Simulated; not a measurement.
# Be_i (9-fold void) in Be3N2 (P6_3/mmc), charge −1, part 2 of 2

Wanted: the geometry of Be_i (9-fold void) at charge −1 in Be3N2 (P6_3/mmc), and the states that it brings. We take a cell of 120 host atoms with 1 Be put in.

Plane-wave PAW DFT, PBEsol; relaxation and single points of a defect supercell at fixed charge in a uniform background.

So far: Set-up; Relaxation, PBEsol.

## 2. Relaxation, PBEsol (continued)

Level of this step: plane-wave PAW DFT, PBEsol; relaxation of all atoms of a defect supercell at fixed charge in a uniform background.

Relaxation path:

| step | energy less that of the first step (eV) | largest force component (eV/Å) |
| --- | --- | --- |
| 1 | 0.0000 | 4.8626 |
| 2 | -3.3025 | 3.7467 |
| 3 | -5.4449 | 1.4156 |
| 4 | -6.4403 | 0.5155 |
| 5 | -6.6734 | 0.9369 |
| 6 | -6.7708 | 0.7698 |
| 7 | -6.9679 | 0.4174 |
| 8 | -6.9771 | 0.2727 |
| 9 | -6.9182 | 0.2766 |
| 10 | -6.9985 | 0.0601 |
| 11 | -6.9989 | 0.1230 |
| 12 | -7.0027 | 0.0333 |
| 13 | -7.0030 | 0.0149 |

Relaxation step 9 was tried and not accepted.

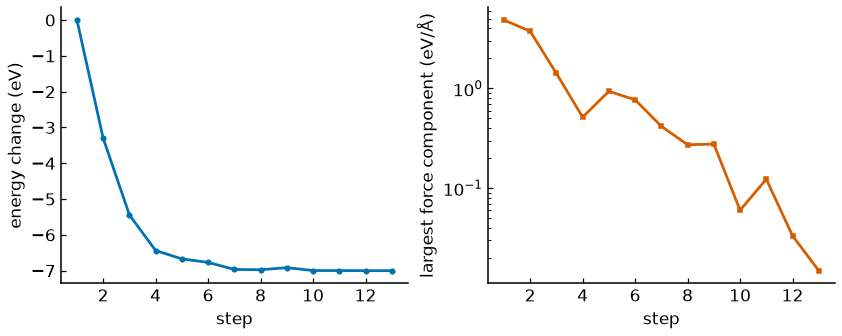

Energy and largest force along the relaxation.

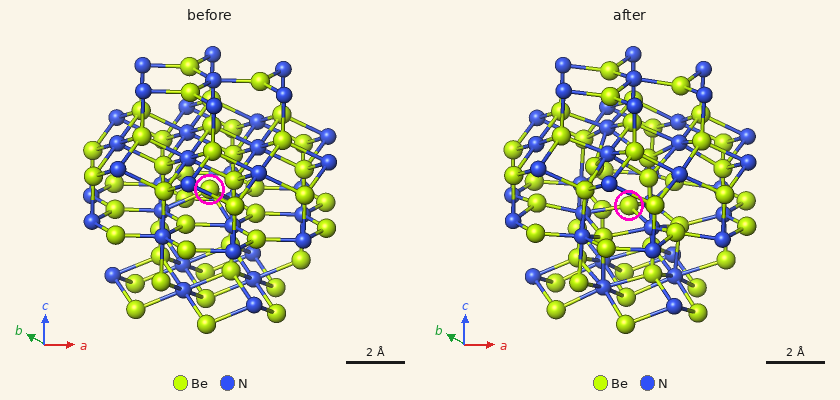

Before and after: the atoms that start within 5 Å of the centre. Be121, which moves most, is ringed if it is among them.

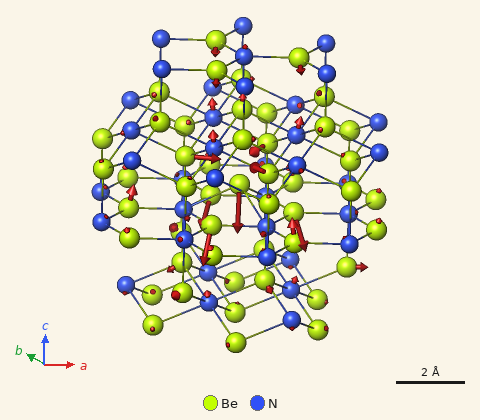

Displacements in the relaxation from the typed sites near the centre, exaggerated, the mean shift taken out; the longest in the cell stands for 0.60 Å.

The atoms that moved most (Å, from the sites as typed, ahead of the random displacement, the mean shift of all atoms taken out):

| atom | dx | dy | dz | length |
| --- | --- | --- | --- | --- |
| Be121 | 0.000 | -0.010 | -0.596 | 0.596 |
| Be107 | 0.136 | 0.059 | -0.450 | 0.474 |
| Be76 | -0.136 | 0.059 | -0.450 | 0.474 |
| Be48 | 0.000 | -0.162 | -0.433 | 0.462 |
| Be68 | 0.000 | -0.387 | -0.024 | 0.388 |
| Be39 | 0.330 | 0.183 | -0.020 | 0.378 |
| Be97 | -0.330 | 0.183 | -0.021 | 0.378 |
| Be78 | 0.000 | -0.059 | 0.238 | 0.245 |

The largest force component ends at 0.0149 eV/Å, within the tolerance of 0.02 eV/Å. The energy fell by 7.00 eV, counted from the randomly displaced start.

Neighbours of Be121 at the end:

| atom | distance (Å) |
| --- | --- |
| N89 | 1.627 |
| N60 | 1.630 |
| N118 | 1.630 |
| Be39 | 1.888 |
| Be97 | 1.888 |
| Be68 | 1.889 |
| Be48 | 1.911 |
| Be76 | 1.918 |
| Be107 | 1.918 |

## 3. Levels and charges at this geometry

The relaxed structure is kept and the sampling changed to a 2×2×2 shifted mesh. This run also reports how far each state near the gap is spread, and the spin density at the nuclei.

The sampling is now a 2×2×2 shifted mesh.

The input, qm1_M1.point/input.yaml:

```yaml
crystal:
  checkpoint: "../qm1_M1.relax.run"
  host: checkpoint
total_charge: -1
basis:
  ecutwfc: 420
  xc_grid: 2
hamiltonian:
  xc: pbesol
kpoints:
  mp_grid: { grid: [2, 2, 2], shift: [0.5, 0.5, 0.5] }
magnetization:
  spin_polarized: true
  initial_magnetization: 1
  spin_locking: { lock_magnetization: hard }
scf:
  occupations: { method: fermi_dirac, width: 0.01 }
  max_iter: 80
output:
  forces: true
  eigenvalues: true
  charged_corrections:
    epsilon: [4.54, 4.54, 5.47]
    static_epsilon: [11.71, 11.71, 32.82]
    defect_position: [0.5, 0.833333, 0.835757]
  eigenstates: { localisation: true }
  populations: true
  efg: {}
checkpoint:
  read: "../qm1_M1.relax.run"
  write: "../qm1_M1.point.run"
  compress: false
  write_wavefunctions: false
  write_every: 100000
```

Command:

```bash
$ dft run input.yaml --threads 4 --pin off --max-ram 7536MiB --backend cpu --events-out ev --progress --plain --runs-dir out
```

Numbers of over 12 decimals in the logs are rounded to 6 here.

Output:

```text
[...]
crystal.checkpoint: the structure is that of <dir>, a `relax` run, at its step 13: its result, under pbesol at a charge of -1 e; 121 atoms read, 0 with a starting moment; crystal.structure_sha256 for this input is
[...]
Crystal: 121 atoms, lattice volume = 812.349 Å³
Basis set: ecut = 420 eV, 15933 PW (Γ), exchange–correlation on 144×144×144 points (8 copies of the dense FFT grid, shifted against one another)
Bands: 315, of which v1, the nominal top of the filled ones, is band 194 counted from 1 (193 counted from 0)
Symmetry: 1 space group operations
[...]
k-points: 4 of 8 (time reversal used)
[...]
Starting moments: Σ|m| = 1 μB on 121 of 121 sites; this step starts from the density that it was given
[...]
iter 1 solved again at ethr=4.55e-6 eV; its pass at ethr=3.10e-3 eV (dr2=1.76e-2 eV) is discarded
[...]
SCF iter   8: F=-24880.708800 eV  HF=-24880.708800 eV  |F-HF|=1.06e-9  |Δ(HF+E_count)|=   5.38e-9  Δρ=2.50e-7 (↑2.37e-7 ↓2.50e-7)  dr2=1.55e-9  dr2_m=5.98e-11  M=1.000 μB ∫|m|=1.077 μB  ethr=2.21e-12  ⟨swp⟩=2.0  Hψ=4100  notcnv=0
SCF 1 converged in 8 iterations: F = -24880.708800 eV  dr2 = 1.55e-9
[...]
SCF converged after 8 iterations
Stability checked in part: among states of this total moment the steps that led to this state did not find it unstable. No probe was made; neither looks for a lower state of another moment (fixed_total_moment; see scf.lower_state_search)
Magnetization: 1.0000 μB (194.0000 up, 193.0000 down)
Absolute magnetization: 1.0772 μB (∫|ρ↑−ρ↓|, with the PAW one-centre terms)
[...]
Per-site moments (μB) at R_I (Å): [(0.00119983, 0.687327), (0.00220171, 0.685063), (0.00123685, 0.695857), [... 118 left out ...]
Free energy (F): -24880.708800 eV
[...]
Internal energy: -24880.708800 eV  (E = F + TS)
E sigma→0 (E₀):  -24880.708800 eV
Entropy (-TS):   -0.000000 eV (-0.000 meV/atom)
Fermi energy:    11.998268 (↑ 12.074891, ↓ 10.930501) eV
[...]
--- Forces (eV/Å), atoms counted from 1 ---
  atom   1  Be    -0.00028210     0.02528166     0.06988449
  atom   2  Be     0.00627304    -0.02025078     0.00513068
  [... 36 atoms left out ...]
  atom  39  Be    -0.07620806    -0.02239505     0.05639414
  [... 8 atoms left out ...]
  atom  48  Be     0.00061026    -0.04949470    -0.09280198
  [... 11 atoms left out ...]
  atom  60  N      0.01442250     0.04165728     0.00810506
  [... 7 atoms left out ...]
  atom  68  Be     0.00004770     0.07039944    -0.02772387
  [... 7 atoms left out ...]
  atom  76  Be     0.05724246     0.10822919     0.07199194
  [... 12 atoms left out ...]
  atom  89  N     -0.00079085    -0.00702025     0.01343982
  [... 7 atoms left out ...]
  atom  97  Be     0.07569052    -0.02285079     0.05607627
  [... 9 atoms left out ...]
  atom 107  Be    -0.05706653     0.10765111     0.07223214
  [... 10 atoms left out ...]
  atom 118  N     -0.01483072     0.04106210     0.00820470
  [... 2 atoms left out ...]
  atom 121  Be     0.00236205     0.07591232    -0.04556166
  max |Σ_I F_I| component: 2.48e-5 eV/Å
--- PAW observables at the nuclei: V_zz in 10²¹ V/m², potentials from the cell's mean, atoms counted from 1 ---
  [... 76 lines on atoms farther from the defect left out ...]
  atom  39  Be V_zz =    -0.410292   η = 0.2017   by run symmetry: allowed
            electrostatic potential = -244.021009 V   contact ρ = 235.464553 e/Å³   contact ρ_s (e/Å³): all electrons -0.000310, valence +0.000891
  [... 16 lines on atoms farther from the defect left out ...]
  atom  48  Be V_zz =    -0.550802   η = 0.8831   by run symmetry: allowed
[...]
atom  60  N  V_zz =    +0.730415   η = 0.9373   by run symmetry: allowed
[...]
atom  68  Be V_zz =    -0.403022   η = 0.1905   by run symmetry: allowed
[...]
atom  76  Be V_zz =    -0.547940   η = 0.7987   by run symmetry: allowed
[...]
atom  89  N  V_zz =    +0.731150   η = 0.9894   by run symmetry: allowed
[...]
atom  97  Be V_zz =    -0.410027   η = 0.2010   by run symmetry: allowed
[...]
atom 107  Be V_zz =    -0.547782   η = 0.7994   by run symmetry: allowed
[...]
atom 118  N  V_zz =    +0.729060   η = 0.9421   by run symmetry: allowed
[...]
atom 121  Be V_zz =    -0.866645   η = 0.0148   by run symmetry: allowed
[...]
F Makov-Payne    = n/a  (the rows are of the electrons' constant alone; dft place-levels tells what screens the charge)
[...]
--- Band table (eV; the first three rows and the last of 8) ---
[...]
[... further k-points left out ...]
--- Löwdin populations: 121 sites ---
  site symbol       q [e]    m [muB]
     0     Be      0.5241     0.0012
     1     Be      0.5218     0.0010
  [... 36 atoms left out ...]
    38     Be      0.5861     0.0018
  [... 8 atoms left out ...]
    47     Be      0.5258     0.0016
  [... 11 atoms left out ...]
    59      N      6.8263    -0.0009
  [... 7 atoms left out ...]
    67     Be      0.5855     0.0022
  [... 7 atoms left out ...]
    75     Be      0.5259     0.0016
  [... 12 atoms left out ...]
    88      N      6.8239    -0.0005
  [... 7 atoms left out ...]
    96     Be      0.5862     0.0018
  [... 9 atoms left out ...]
   106     Be      0.5259     0.0016
  [... 10 atoms left out ...]
   117      N      6.8262    -0.0009
  [... 2 atoms left out ...]
   120     Be      0.7127     0.0001
  spilling = 0.054192 (of n_electrons = 387.000000)
```

Run time: 4.6 min. Hardware: 4 threads of Arm Neoverse V1, shared host; peak memory 5.3 GiB; 17 min of CPU time.

Under PBEsol at a 2×2×2 shifted mesh the largest force component on this structure is 0.14 eV/Å, so it isn't at rest in these settings.

States next to the filling edge at the first k-point, on the run's own zero (eigenstates.tsv). The participation number counts the atoms that a state is spread over, of 121; bands count from 0.

| spin | band | energy (eV) | occupation | participation | largest share on | share |
| --- | --- | --- | --- | --- | --- | --- |
| down | 187 | 7.347 | 1.00 | 55.4 | N30 | 0.04 |
| down | 188 | 7.430 | 1.00 | 54.9 | N25 | 0.04 |
| down | 189 | 7.483 | 1.00 | 56.0 | N27 | 0.03 |
| down | 190 | 7.506 | 1.00 | 51.6 | N115 | 0.05 |
| down | 191 | 7.781 | 1.00 | 55.3 | N115 | 0.04 |
| down | 192 | 9.935 | 1.00 | 13.4 | Be121 | 0.17 |
| down | 193 | 12.305 | 0.00 | 97.8 | Be100 | 0.02 |
| down | 194 | 12.464 | 0.00 | 89.2 | Be108 | 0.02 |
| down | 195 | 12.633 | 0.00 | 83.5 | Be75 | 0.03 |
| down | 196 | 13.013 | 0.00 | 75.2 | Be100 | 0.04 |
| down | 197 | 13.017 | 0.00 | 93.0 | Be16 | 0.02 |
| up | 187 | 7.342 | 1.00 | 55.2 | N30 | 0.04 |
| up | 188 | 7.424 | 1.00 | 55.0 | N25 | 0.04 |
| up | 189 | 7.479 | 1.00 | 55.9 | N27 | 0.03 |
| up | 190 | 7.501 | 1.00 | 51.5 | N115 | 0.05 |
| up | 191 | 7.777 | 1.00 | 55.1 | N115 | 0.04 |
| up | 192 | 9.926 | 1.00 | 13.4 | Be121 | 0.17 |
| up | 193 | 12.236 | 0.00 | 96.5 | Be100 | 0.02 |
| up | 194 | 12.398 | 0.00 | 89.2 | Be108 | 0.02 |
| up | 195 | 12.612 | 0.00 | 83.7 | Be75 | 0.03 |
| up | 196 | 12.946 | 0.00 | 73.9 | Be100 | 0.04 |
| up | 197 | 12.958 | 0.00 | 90.4 | Be16 | 0.03 |

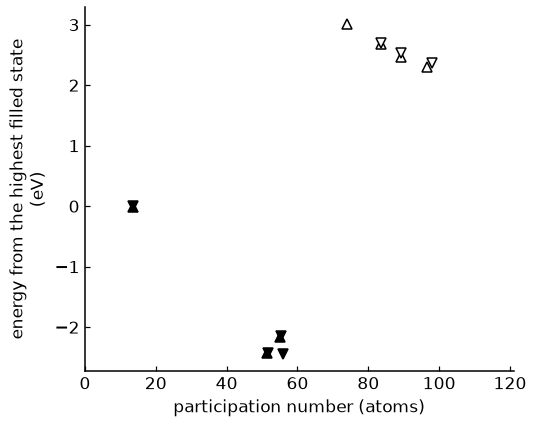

States next to the filling edge at the first k-point: energy against spread. Filled marks are occupied, open marks empty; triangles up and down are the spins.

Löwdin populations of the atoms near the centre, and their excess over far atoms of the same element, which can also hold differences between inequivalent host sites (the log counts sites from 0):

| atom | distance from the centre (Å) | electrons | excess |
| --- | --- | --- | --- |
| Be121 | 0.59 | 0.713 | 0.192 |
| Be68 | 1.50 | 0.585 | 0.065 |
| Be39 | 1.50 | 0.586 | 0.066 |
| Be97 | 1.50 | 0.586 | 0.066 |
| N89 | 1.83 | 6.824 | -0.002 |
| N60 | 1.84 | 6.826 | 0.001 |
| N118 | 1.84 | 6.826 | 0.001 |
| Be48 | 2.20 | 0.526 | 0.005 |

The atoms' spheres hold 0.23 of the 1 μB, none over 0.01 μB.

Contact couplings A = (2/3) μ0 ge μB gN μN ρs / (2S h), for each element's most abundant magnetic isotope:

| atom | isotope | distance from the centre (Å) | contact spin density (e/Å³) | A (MHz) |
| --- | --- | --- | --- | --- |
| N54 | 14N | 3.57 | 0.490 | 23.4 |
| N113 | 14N | 3.57 | 0.478 | 22.9 |
| N82 | 14N | 3.57 | 0.478 | 22.9 |
| N23 | 14N | 5.43 | 0.407 | 19.5 |
| N52 | 14N | 5.43 | 0.407 | 19.5 |
| N114 | 14N | 5.44 | 0.403 | 19.3 |
| N24 | 14N | 5.44 | 0.402 | 19.2 |
| N22 | 14N | 5.44 | 0.396 | 18.9 |
| N83 | 14N | 5.44 | 0.395 | 18.9 |
| N21 | 14N | 4.61 | 0.342 | 16.4 |

From the caveats of place-levels on the PBEsol run of this state at a 2×2×2 shifted mesh, each cut to its opening words:

- charge −1 (1 μB): it parts from the run at its places by a charge that spreads by about 4.1 Å along one vector (1.5 Å or more is wide), by its potential at epsilon [4.54, 4.54, [...]
- charge −1 (1 μB): a band-filling correction moves a carrier to the host's band edge, which changes its energy by -0.059 eV
- charge −1 (1 μB): its alignment with the host at atomic sites is doubtful: the mean over the far sites moves by -0.1211 eV from their farther parts to their nearer, more than [...]
- charge −1 (1 μB): the far atoms show a dipole or second moment of the defect's charge, for which the correction takes or leaves out 1.358 eV: further moments aren't read, and [...]
- charge −1 (1 μB): its displacements don't fall off away from the defect: farther atoms stand 0.019 Å off the host's places

## 4. Summary of results

- charge: −1
- total moment: 1.00 μB, locked in the input
- energy gained in the first finished relaxation of this state as set up: 7.00 eV, from the start as set up
- largest displacement from the places given at the start: 0.60 Å
- neighbours of Be121: N 1.63, N 1.63, N 1.63, Be 1.89, Be 1.89, Be 1.89, Be 1.91, Be 1.92, Be 1.92 Å
- states at the filling edge: highest filled above lowest empty

What this shows: At charge −1 the cell relaxes by 7.00 eV from its start (a figure that depends in part on that start) in its first finished relaxation; after the last one (PBEsol) atoms stand up to 0.60 Å from the places given at the start. place-levels (PBEsol) holds charge −1 at 1 μB, and puts (0/−1) at 3.25 eV (with band filling) (no change of the lowest state) above the valence top, with a gap of 3.25 eV. The energy fell by 7.003 eV from the randomly displaced start; against the sites as typed, Be121 ends farthest off, by 0.60 Å, once the mean shift is taken out. Against a neutral run at the same places, place-levels reads the difference in charge as wide (4.11 Å where it is widest against the cell, wide from 1.47 Å); the carrier so read can be that of either run. Under PBEsol at a 2×2×2 shifted mesh, the highest filled level lies above the lowest empty one, over k-points or spin channels, under a smearing of 0.01 eV. Under PBEsol at a 2×2×2 shifted mesh, the place-levels run that reads this state adds a band-filling term of -0.06 eV, which it does where it finds carriers beyond a band edge of the host. Under PBEsol the spin or a carrier reads as spread out; as far as it is, those hyperfine couplings shrink as the cell grows and aren't those of a centre alone. Limits: PBEsol makes the gap too small and tends to spread out bound carriers; force components of up to 0.14 eV/Å remain in a run at the final settings.

[Logs are printed without paths, hosts, clocks, repeated set-up lines and the standing remarks that a program may print on its own settings, such as how far it seeks lower states.]

[Hosts, paths, dates, database ids (printed as entryN), source tags and the programs' standing remarks are cut or masked in the printed files.]

[A defect's name tells the site on which it was built; relaxed atoms can leave that site.]

[For some hosts the program warned that the k-mesh of the response run may be too coarse for force constants and the static dielectric constant; such warnings are not shown here.]
